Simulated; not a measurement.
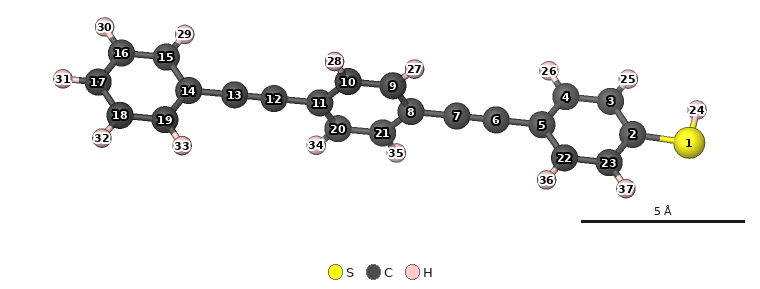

Figure 1. The structure (ball-and-stick view, seen at a tilt; atoms are numbered from 1 in the order of the input).

## Single-point calculation, with input and output: C$_{22}$H$_{14}$S (charge −1)

System: C$_{22}$H$_{14}$S, charge −1, multiplicity 2.
Method: UKS B3LYP-D4/def2-TZVP.

The geometry comes from this level: r2SCAN-D4/def2-SVP.

### The program's output
```
Functional definition: B3LYP
  name "B3LYP"
  cite "Stephens, Devlin, Chabalowski & Frisch, J. Phys. Chem. 98, 11623 (1994) doi:10.1021/j100096a001"
  cite "Becke, Phys. Rev. A 38, 3098 (1988) doi:10.1103/PhysRevA.38.3098"
  cite "Lee, Yang & Parr, Phys. Rev. B 37, 785 (1988) doi:10.1103/PhysRevB.37.785"
  cite "Vosko, Wilk & Nusair, Can. J. Phys. 58, 1200 (1980) doi:10.1139/p80-159"
  parameter a0 = 0.2
  parameter ax = 0.72
  parameter ac = 0.81
  exchange = (1 - a0 - ax)*slater_x + ax*b88_x + a0*exact_x
  correlation = (1 - ac)*vwn_rpa_c + ac*lyp_c
these checks for a lower state are left out or cut short: starts
2030 factors; integrals over basis functions are off by at most 5.4e-1 eV
mean field evaluation 1: about -33883.5679 eV, gradient 1.0e1 eV
mean field evaluation 2: about -33883.8847 eV, gradient 2.5e-1 eV
mean field evaluation 4: about -33883.8065 eV, gradient 2.6e0 eV
mean field evaluation 8: about -33883.8853 eV, gradient 1.8e-2 eV
mean field evaluation 16: about -33883.8854 eV, gradient 1.1e-5 eV
mean field -33883.88535627 eV, -1245.2098195205 hartree, gradient 1.1e-5 eV, S^2 0.756493; 0 other end points of the search recorded, 0 dependent functions left out
reference -33883.88597196 eV, -1245.2098421467 hartree; 82, 81 occupied and 721, 722 virtual orbitals, 2030 factors
Total energy: -33886.05686652 eV, -1245.2896210504 hartree
Checks for a lower state left out: starts
```

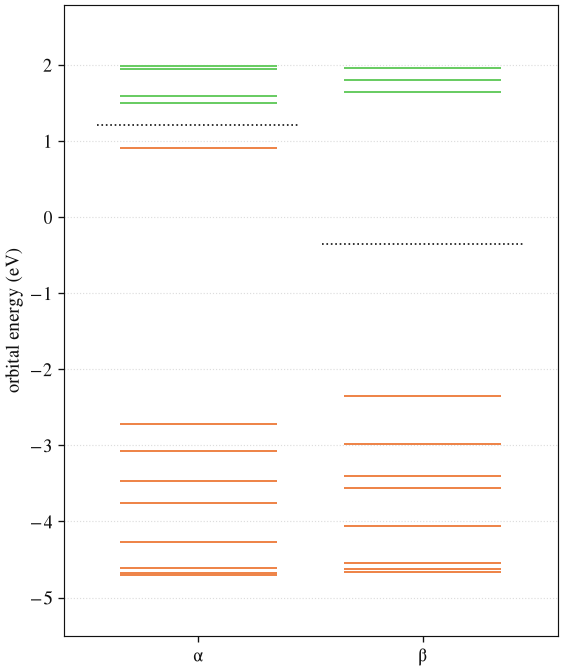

Figure 2. Orbital energies near the frontier for α and β spins; the dotted line parts filled from empty levels, and levels within 0.02 eV of each other stand side by side. α: highest filled 0.91 eV, lowest empty 1.50 eV, 0.59 eV apart; β: highest filled −2.35 eV, lowest empty 1.64 eV, 3.99 eV apart.

This output came from the following input.

### Input file
```yaml
crystal:
  periodic: [false, false, false]
  atoms:
    - {symbol: S, position_ang: [9.777074, 0.377489, 0.100288]}
    - {symbol: C, position_ang: [8.011359, 0.375556, 0.094061]}
    - {symbol: C, position_ang: [7.240137, 1.545473, -0.015497]}
    - {symbol: C, position_ang: [5.850346, 1.475615, -0.015587]}
    - {symbol: C, position_ang: [5.184126, 0.236043, 0.093458]}
    - {symbol: C, position_ang: [3.762647, 0.165875, 0.087557]}
    - {symbol: C, position_ang: [2.539506, 0.103684, 0.070365]}
    - {symbol: C, position_ang: [1.118343, 0.030594, 0.047674]}
    - {symbol: C, position_ang: [0.370532, 0.069991, 1.245908]}
    - {symbol: C, position_ang: [-1.016698, -0.001860, 1.220770]}
    - {symbol: C, position_ang: [-1.712334, -0.116360, -0.003751]}
    - {symbol: C, position_ang: [-3.133329, -0.190397, -0.030602]}
    - {symbol: C, position_ang: [-4.355880, -0.253355, -0.054864]}
    - {symbol: C, position_ang: [-5.779054, -0.327745, -0.084117]}
    - {symbol: C, position_ang: [-6.557738, 0.846074, -0.183191]}
    - {symbol: C, position_ang: [-7.949351, 0.767434, -0.212394]}
    - {symbol: C, position_ang: [-8.589133, -0.474725, -0.143752]}
    - {symbol: C, position_ang: [-7.826736, -1.643544, -0.045461]}
    - {symbol: C, position_ang: [-6.434534, -1.576615, -0.015505]}
    - {symbol: C, position_ang: [-0.964824, -0.155841, -1.202188]}
    - {symbol: C, position_ang: [0.422178, -0.083664, -1.176792]}
    - {symbol: C, position_ang: [5.969149, -0.932912, 0.205155]}
    - {symbol: C, position_ang: [7.357745, -0.865324, 0.204783]}
    - {symbol: H, position_ang: [9.931685, 1.713066, -0.027779]}
    - {symbol: H, position_ang: [7.728859, 2.520381, -0.101978]}
    - {symbol: H, position_ang: [5.260844, 2.391927, -0.101895]}
    - {symbol: H, position_ang: [0.898494, 0.158586, 2.198695]}
    - {symbol: H, position_ang: [-1.585340, 0.029456, 2.153535]}
    - {symbol: H, position_ang: [-6.053891, 1.814481, -0.236713]}
    - {symbol: H, position_ang: [-8.540308, 1.684704, -0.289484]}
    - {symbol: H, position_ang: [-9.681064, -0.531989, -0.167145]}
    - {symbol: H, position_ang: [-8.321653, -2.617573, 0.008228]}
    - {symbol: H, position_ang: [-5.835152, -2.487331, 0.061124]}
    - {symbol: H, position_ang: [-1.492938, -0.244640, -2.154846]}
    - {symbol: H, position_ang: [0.990941, -0.115305, -2.109467]}
    - {symbol: H, position_ang: [5.471910, -1.902340, 0.290940]}
    - {symbol: H, position_ang: [7.944080, -1.784919, 0.290495]}
basis:
  gaussian: {orbitals: def2-TZVP, fitting: {mean_field: def2-universal-jkfit}, initial_orbitals: start.molden}
total_charge: -1
magnetization: {spin_polarized: true, initial_magnetization: 1}
hamiltonian: {xc: {name: B3LYP}, dispersion: d4}
scf: {omitted_lower_state_checks: [starts]}
output: {orbitals: {seedname: orbitals}}
```

Launched with:
```bash
dft run in.yaml --threads 2 --pin off --events-out ev --progress --plain --max-ram 32768MiB --backend cuda --devices 0, --max-vram 18GiB
```

### Key numbers

| quantity | value |
| --- | --- |
| outcome | converged |
| total energy | −33886.0569 eV |
| mean-field energy | −33883.8860 eV |
| dispersion energy | −2.1709 eV |
| ⟨S²⟩ | 0.756 |
| SCF solution under orbital rotations | stable |
| HOMO (either spin) | 0.91 eV |
| LUMO (either spin) | 1.50 eV |
| hardware | 2 CPU threads and a GPU, shared host |
| wall time | 25 s (CPU time 20 s) |
| peak memory | 1.4 GiB |

### Notes

The highest filled orbital lies above zero: either the extra electron isn't bound at this level, or the self-interaction error of the functional lifts the level.

Hardware used: one NVIDIA H100 GPU, with 2 threads of AMD EPYC 7R13. The machine and GPU were shared with other jobs. The program was a development build.
